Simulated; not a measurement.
# CH₃+ (triplet): one geometry, many settings at scale of all distances = 1.287

Aim: run CH₃+ (triplet) at one geometry under a spread of methods and options, and see what each costs and gives.

Method: the settings change from run to run; program: unnamed code, Gaussian basis.

11 further runs of the same task are left out: 9 that didn't finish, 2 set aside as unsound or not needed. Runs told in other sessions of the task aren't counted.

## Step 1: What is computed

The geometry derives from a PBE0/def2-TZVP stationary point (not a proven minimum). All distances are scaled together.

4 atoms, charge 1, spin multiplicity 3.

Atoms are counted from 1 here; the program's logs count them from 0.

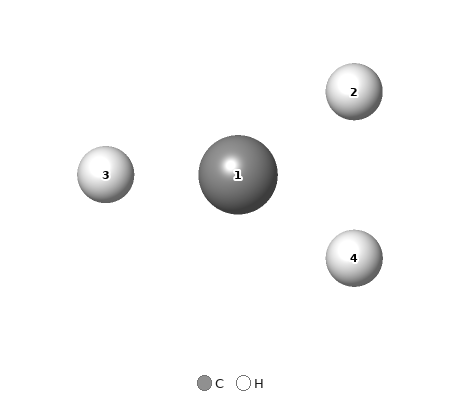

The structure; carbon grey, hydrogen white; atoms are numbered from 1 in the order of the file.

As a file:

```
C     0.0000    0.0000    0.0705
H     0.0000    0.8796   -1.1522
H     0.0000    0.0000    1.4642
H     0.0000   -0.8796   -1.1522
```

## Step 2: MP2 on ROHF/6-31G

in.yaml reads:

```yaml
crystal:
  periodic: [false, false, false]
  atoms:
    - {symbol: C, position_ang: [0.000000, 0.000000, 0.070507]}
    - {symbol: H, position_ang: [0.000000, 0.879612, -1.152188]}
    - {symbol: H, position_ang: [0.000000, 0.000000, 1.464214]}
    - {symbol: H, position_ang: [0.000000, -0.879612, -1.152188]}
basis:
  gaussian: {orbitals: 6-31G}
total_charge: 1
magnetization: {spin_polarized: false, initial_magnetization: 2}
correlation: {method: mp2, electrons: all}
```

Started as:

```
> dft run in.yaml --threads 1 --pin off --events-out ev --progress --plain --max-ram 2393MiB
```

Standard output:

```text
Functional definition: HF
  name "HF"
  cite "Fock, Z. Phys. 61, 126 (1930) doi:10.1007/BF01340294"
  parent pbe
  exchange = exact_x
  correlation = 0
223 factors; integrals over basis functions are off by at most 3.2e-4 eV
mean field evaluation 1: about -1059.5243 eV, gradient 1.4e1 eV
mean field evaluation 2: about -1059.5241 eV, gradient 1.4e1 eV
mean field evaluation 4: about -1060.3333 eV, gradient 1.1e0 eV
mean field evaluation 8: about -1060.3418 eV, gradient 5.8e-4 eV
mean field -1060.34176907 eV, -38.9668412877 hartree, gradient 1.8e-6 eV, S^2 2.000000; 0 other end points of the search recorded, 0 dependent functions left out
mean field evaluation 16: about -1060.5322 eV, gradient 8.8e-1 eV
reference -1060.34176907 eV, -38.9668412877 hartree; 5, 3 occupied and 10, 12 virtual orbitals, 223 factors
second order -1.94992190 eV of doubles, -0.06791357 eV of singles
Total energy: -1062.35960454 eV, -39.0409953735 hartree
```

Wall time 0.1 s (1 thread of Arm Neoverse V1, shared host).

## Step 3: NEVPT2(2,6)/6-31++G**

in.yaml: that of step 2 with these lines changed.

```diff
@@ -8,5 +8,5 @@
 basis:
-  gaussian: {orbitals: 6-31G}
+  gaussian: {orbitals: "6-31++G**", fitting: {mean_field: def2-universal-jkfit}}
 total_charge: 1
 magnetization: {spin_polarized: false, initial_magnetization: 2}
-correlation: {method: mp2, electrons: all}
+correlation: {method: sc_nevpt2, electrons: outside_noble_gas, active_space: {window: {electrons: 2, orbitals: 6}}}
```

Launched as before.

Standard output:

```text
Functional definition: HF
  name "HF"
  cite "Fock, Z. Phys. 61, 126 (1930) doi:10.1007/BF01340294"
  parent pbe
  exchange = exact_x
  correlation = 0
129 factors; integrals over basis functions are off by at most 3.9e-1 eV
mean field evaluation 1: about -1059.6116 eV, gradient 1.8e1 eV
mean field evaluation 2: about -1060.6273 eV, gradient 6.8e0 eV
mean field evaluation 4: about -1060.8417 eV, gradient 2.1e-1 eV
mean field -1060.84250536 eV, -38.9852430072 hartree, gradient 2.0e-6 eV, S^2 2.000000; 0 other end points of the search recorded, 0 dependent functions left out
reference -1060.84250536 eV, -38.9852430072 hartree; 5, 3 occupied and 32, 34 virtual orbitals, 129 factors
state -1061.00347890 eV, -38.9911586756 hartree
state -1061.00347890 eV, -38.9911586756 hartree; corrected -1063.82409040 eV, -39.0948142363 hartree
Total energy: -1063.82409040 eV, -39.0948142363 hartree
```

Wall time 0.24 s (1 thread of Arm Neoverse V1, shared host).

From the report: 10 determinants; active occupations 1.00, 1.00, 0.00, 0.00, 0.00, 0.00.

## Step 4: HF (UHF)/cc-pVDZ

in.yaml reads:

```yaml
crystal:
  periodic: [false, false, false]
  atoms:
    - {symbol: C, position_ang: [0.000000, 0.000000, 0.070507]}
    - {symbol: H, position_ang: [0.000000, 0.879612, -1.152188]}
    - {symbol: H, position_ang: [0.000000, 0.000000, 1.464214]}
    - {symbol: H, position_ang: [0.000000, -0.879612, -1.152188]}
basis:
  gaussian: {orbitals: cc-pVDZ, fitting: {mean_field: def2-universal-jkfit}}
total_charge: 1
magnetization: {spin_polarized: true, initial_magnetization: 2}
hamiltonian: {xc: hf}
accuracy: high
output: {orbitals: {seedname: orbitals}}
```

The command is unchanged.

Standard output:

```text
Functional definition: HF
  name "HF"
  cite "Fock, Z. Phys. 61, 126 (1930) doi:10.1007/BF01340294"
  parent pbe
  exchange = exact_x
  correlation = 0
129 factors; integrals over basis functions are off by at most 4.6e-1 eV
mean field evaluation 1: about -1060.1013 eV, gradient 1.2e1 eV
mean field evaluation 2: about -1061.0934 eV, gradient 4.1e0 eV
mean field evaluation 4: about -1061.2728 eV, gradient 8.4e-1 eV
mean field evaluation 8: about -1061.3077 eV, gradient 4.1e-8 eV
mean field -1061.30768577 eV, -39.0023380720 hartree, gradient 4.1e-8 eV, S^2 2.073957; 0 other end points of the search recorded, 0 dependent functions left out
reference -1061.30768577 eV, -39.0023380720 hartree; 5, 3 occupied and 24, 26 virtual orbitals, 129 factors
Total energy: -1061.30768577 eV, -39.0023380720 hartree
```

Run time: 0.09 s. Hardware: 1 thread of Arm Neoverse V1, shared host.

From the report: ⟨S²⟩ of the determinant 2.074 (pure triplet: 2.00).

## Step 5: NEVPT4(SD)(4,6)/def2-mTZVP

in.yaml reads:

```yaml
crystal:
  periodic: [false, false, false]
  atoms:
    - {symbol: C, position_ang: [0.000000, 0.000000, 0.070507]}
    - {symbol: H, position_ang: [0.000000, 0.879612, -1.152188]}
    - {symbol: H, position_ang: [0.000000, 0.000000, 1.464214]}
    - {symbol: H, position_ang: [0.000000, -0.879612, -1.152188]}
basis:
  gaussian: {orbitals: def2-mTZVP, fitting: {mean_field: def2-universal-jkfit}}
total_charge: 1
magnetization: {spin_polarized: false, initial_magnetization: 2}
correlation: {method: fic_nevpt4_sd, electrons: all, active_space: {window: {electrons: 4, orbitals: 6}}}
```

Same command.

Standard output:

```text
Functional definition: HF
  name "HF"
  cite "Fock, Z. Phys. 61, 126 (1930) doi:10.1007/BF01340294"
  parent pbe
  exchange = exact_x
  correlation = 0
129 factors; integrals over basis functions are off by at most 8.7e-1 eV
mean field evaluation 1: about -1059.7915 eV, gradient 1.7e1 eV
mean field evaluation 2: about -1060.7206 eV, gradient 6.4e0 eV
mean field evaluation 4: about -1060.9114 eV, gradient 2.3e-1 eV
mean field -1060.91218457 eV, -38.9878036709 hartree, gradient 1.4e-6 eV, S^2 2.000000; 0 other end points of the search recorded, 0 dependent functions left out
reference -1060.91218457 eV, -38.9878036709 hartree; 5, 3 occupied and 23, 25 virtual orbitals, 129 factors
state -1062.18660598 eV, -39.0346377940 hartree
state -1062.18660598 eV, -39.0346377940 hartree; corrected -1065.04924560 eV, -39.1398378593 hartree
Total energy: -1065.04924560 eV, -39.1398378593 hartree
```

Wall time 1 s (1 thread of Arm Neoverse V1, shared host).

From the report: 56 determinants; active occupations 1.94, 1.00, 0.98, 0.05, 0.02, 0.00.

## Step 6: BCCD on ROHF/def2-SVP

in.yaml: that of step 5 with these lines changed.

```diff
@@ -8,5 +8,6 @@
 basis:
-  gaussian: {orbitals: def2-mTZVP, fitting: {mean_field: def2-universal-jkfit}}
+  gaussian: {orbitals: def2-SVP}
 total_charge: 1
 magnetization: {spin_polarized: false, initial_magnetization: 2}
-correlation: {method: fic_nevpt4_sd, electrons: all, active_space: {window: {electrons: 4, orbitals: 6}}}
+correlation: {method: bccd, electrons: valence}
+output: {forces: true}
```

Launched as before.

Standard output, shortened:

```text
Functional definition: HF
  name "HF"
  cite "Fock, Z. Phys. 61, 126 (1930) doi:10.1007/BF01340294"
  parent pbe
[...]
309 factors; integrals over basis functions are off by at most 1.7e-3 eV
[...]
mean field -1060.08215317 eV, -38.9573005796 hartree, gradient 1.2e-6 eV, S^2 2.000000; 0 other end points of the search recorded, 0 dependent functions left out
[...]
1 core orbitals not correlated: weight in the atoms' cores, before any rotation towards them, 1.000 or more for the frozen orbitals, at most 0.000 for the correlated occupied ones
reference -1060.08215317 eV, -38.9573005796 hartree; 4, 2 occupied and 24, 26 virtual orbitals, 309 factors
second order -2.95488411 eV of doubles, -0.10280403 eV of singles
cycle   1  -3.55618981 eV  change   -4.9e-1 eV  update   5.9e-2
[...]
cycle  13  -3.78061483 eV  change    1.2e-6 eV  update   6.4e-7
[...]
Total energy: -1063.86276800 eV, -39.0962356119 hartree
Atom 0 at     0.000000     0.000000     0.070507 Å, force     0.000000     0.000000    -1.279865 eV/Å
Atom 1 at     0.000000     0.879612    -1.152188 Å, force    -0.000000    -2.002470     2.963495 eV/Å
Atom 2 at     0.000000     0.000000     1.464214 Å, force    -0.000000    -0.000000    -4.647125 eV/Å
Atom 3 at     0.000000    -0.879612    -1.152188 Å, force     0.000000     2.002470     2.963495 eV/Å
Dipole moment:    -0.000000     0.000000    -0.294949 e Å
```

Run time: 1 s. Hardware: 1 thread of Arm Neoverse V1, shared host.

From the report: correlation -3.7806 eV; largest double amplitude 0.07.

## Step 7: CCSDT on ROHF/aug-cc-pVDZ

in.yaml: that of step 6 with these lines changed.

```diff
@@ -8,6 +8,6 @@
 basis:
-  gaussian: {orbitals: def2-SVP}
+  gaussian: {orbitals: aug-cc-pVDZ}
 total_charge: 1
 magnetization: {spin_polarized: false, initial_magnetization: 2}
-correlation: {method: bccd, electrons: valence}
-output: {forces: true}
+correlation: {method: ccsdt, electrons: outside_noble_gas}
+accuracy: high
```

Launched as before.

Standard output, shortened:

```text
Functional definition: HF
  name "HF"
  cite "Fock, Z. Phys. 61, 126 (1930) doi:10.1007/BF01340294"
  parent pbe
[...]
955 factors; integrals over basis functions are off by at most 3.2e-9 eV
[...]
mean field -1061.09089923 eV, -38.9943713135 hartree, gradient 2.4e-8 eV, S^2 2.000000; 0 other end points of the search recorded, 0 dependent functions left out
[...]
1 core orbitals not correlated: weight in the atoms' cores, before any rotation towards them, 1.000 or more for the frozen orbitals, at most 0.000 for the correlated occupied ones
reference -1061.09089923 eV, -38.9943713135 hartree; 4, 2 occupied and 45, 47 virtual orbitals, 955 factors
second order -3.11437201 eV of doubles, -0.11003750 eV of singles
cycle   1  -3.72960430 eV  change   -5.0e-1 eV  update   6.5e-2
[...]
cycle  29  -4.12855565 eV  change  -2.6e-10 eV  update  3.5e-10
Total energy: -1065.21945488 eV, -39.1460929351 hartree
```

Wall time 18 s (1 thread of Arm Neoverse V1, shared host); peak memory 0.28 GiB.

From the report: correlation -4.1286 eV; T1 0.029; largest double amplitude 0.07.

## Step 8: The runs in one table

Where basis and cores are those of an earlier FCI/cc-pVDZ run (-1065.0482 eV), and the records show the same count of frozen orbitals and kind of state, the miss against it is given; a blank cell means that this couldn't be shown.

```
                     level         correlated  functions  energy (eV)  from FCI (meV)    time
         MP2 on ROHF/6-31G                all         15   -1062.3596                   0.1 s
     NEVPT2(2,6)/6-31++G**  outside noble gas         37   -1063.8241                  0.24 s
          HF (UHF)/cc-pVDZ                            29   -1061.3077          3740.5  0.09 s
NEVPT4(SD)(4,6)/def2-mTZVP                all         28   -1065.0492                     1 s
     BCCD on ROHF/def2-SVP            valence         29   -1063.8628                     1 s
 CCSDT on ROHF/aug-cc-pVDZ  outside noble gas         50   -1065.2195                    18 s
```

## Step 9: What came out

| quantity | value |
| --- | --- |
| runs | 6 |
| quickest | HF (UHF)/cc-pVDZ, 0.09 s |
| slowest | CCSDT on ROHF/aug-cc-pVDZ, 18 s |

**Reading.** Total energies in different bases, with other cores or another treatment of relativity can't be set against each other. CCSDT on ROHF/aug-cc-pVDZ took 200 times as long as HF (UHF)/cc-pVDZ; the jobs differ in more than the method. Hartree-Fock, CASSCF and CASCI lack dynamic correlation by design.
